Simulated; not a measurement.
# Charge states of V_O(1) in B₂O₃

An O vacancy (V_O(1)) in B₂O₃ (Cmc2₁), in a supercell of 80 atoms. The total energies were computed with r²SCAN, at geometries from PBEsol. The number in brackets tells inequivalent sites apart, in the order of the run's input. Formation energies are given under B-rich conditions. The solid line is the lowest formation energy, dotted lines continue each charge state, and the slope is the charge.

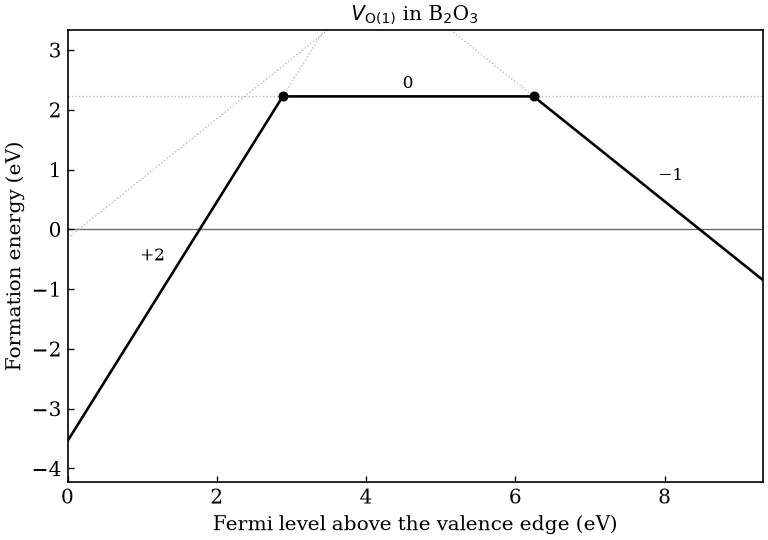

As the Fermi level rises through the gap, the lowest state goes +2 → 0 → −1. The transition levels are ε(+2/0) = 2.88 eV and ε(0/−1) = 6.24 eV, counted from the valence edge. +1 is never the lowest state: the defect goes from +2 straight to 0, which is called negative-U behaviour.

| charge state | formation energy at the valence edge (eV) | at the conduction edge (eV) |
| --- | --- | --- |
| +2 | −3.54 | 15.09 |
| +1 | −0.15 | 9.17 |
| 0 | 2.22 | 2.22 |
| −1 | 8.47 | −0.85 |

Charge states from +2 to −1 were run. Charged states carry corrections for the periodic images and the potential's zero, of up to 0.95 eV. The gap is 9.32 eV in r²SCAN, as a rule still less than the measured one. Compounds other than the host aren't considered in these limits.

Wall times in the study that this comes from, which may hold more runs than are used here, all on 2 threads of Arm Neoverse V2, shared host:

| run | level | formula | atoms | charge | k-mesh | cutoff | wall time |
| --- | --- | --- | --- | --- | --- | --- | --- |
| SCF | r2SCAN, spin-polarised | B32O47 | 79 | -1 | 1×1×1 | 500 eV | 90 s |
| SCF | r2SCAN | B32O47 | 79 | 0 | 1×1×1 | 500 eV | 33 s |
| SCF | r2SCAN, spin-polarised | B32O47 | 79 | +1 | 1×1×1 | 500 eV | 1.7 min |
| SCF | r2SCAN | B32O47 | 79 | +2 | 1×1×1 | 500 eV | 31 s |
| SCF and bands | r2SCAN | B2O3 | 10 | 0 | 2×2×2 | 500 eV | 48 s |
| place-levels (post-processing) | r2SCAN | B32O47 | 79 | 0 | – | – | 0.22 s |

Each time is that of one step. Some steps read the files of earlier runs, which need not all be listed here.
